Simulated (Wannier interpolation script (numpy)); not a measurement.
# MgRh: spin Hall effect against filling

MgRh, cubic, space group Pm3̄m (No. 221), a = 3.099 Å. Bands with spin–orbit coupling from PBE in Quantum ESPRESSO were turned into Wannier functions on 5 × 5 × 5 k-points and interpolated to 100 × 100 × 100 for the sum, with Fermi occupations at 100 K. σ^z_xy is the flow along x of spin along z, driven by a field along y. Values are in (ħ/e) S/cm and double in the other common unit, ħ/2e. In this cubic crystal one number holds for every such set of perpendicular axes, up to the sign.

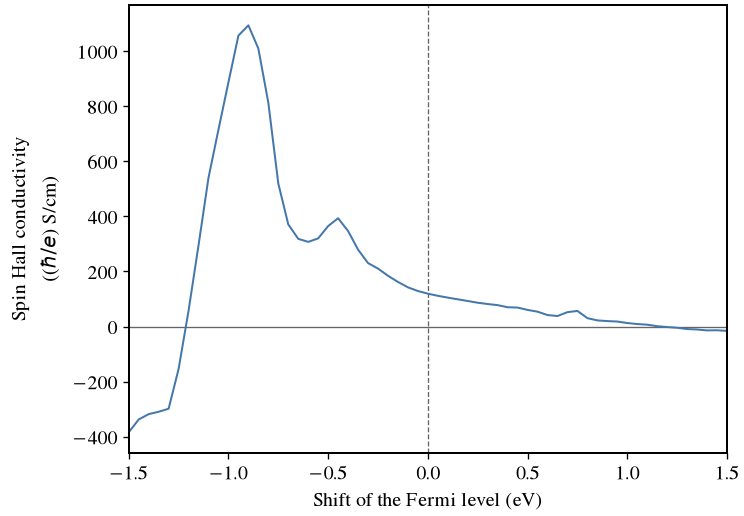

**What spin Hall conductivity does the plot give for the neutral crystal?** 120 (ħ/e) S/cm.

**Where does the curve lie farthest from zero?** At −0.90 eV, where it reaches 1090 (ħ/e) S/cm.

**Would a small change of filling matter?** Yes: within ±0.1 eV the value runs from 105 to 142 (ħ/e) S/cm.

The unnamed code, with its own potentials, gives 128 (ħ/e) S/cm for the same cell. Small kinks in the curve can come from the finite mesh. The shift moves the filling alone; the bands stay those of the pure crystal. This is the intrinsic part alone; skew scattering and side jump are left out. Whether MgRh has this structure at room temperature isn't tested here.

Unless a measurement is named, the values are calculated.

Wall times in the study that this comes from, which may hold more runs than are used here (PBE, spin-orbit, MgRh, 2 atoms, cutoff 1020.4 eV), on shared hosts:

| program | run | k-mesh | hardware | wall time |
| --- | --- | --- | --- | --- |
| Quantum ESPRESSO's pw.x | SCF | 7×7×7 | 2 MPI ranks of Arm Neoverse N1 | 45 s |
| Quantum ESPRESSO's pw.x | states at fixed density | 5×5×5 | 2 MPI ranks of Arm Neoverse N1 | 7.2 min |
| Wannier interpolation script | sums over meshes up to 100×100×100 | 5×5×5 | 2 threads of Arm Neoverse N1 | 1.7 min |

Each time is that of one step. Some steps read the files of earlier runs, which need not all be listed here.
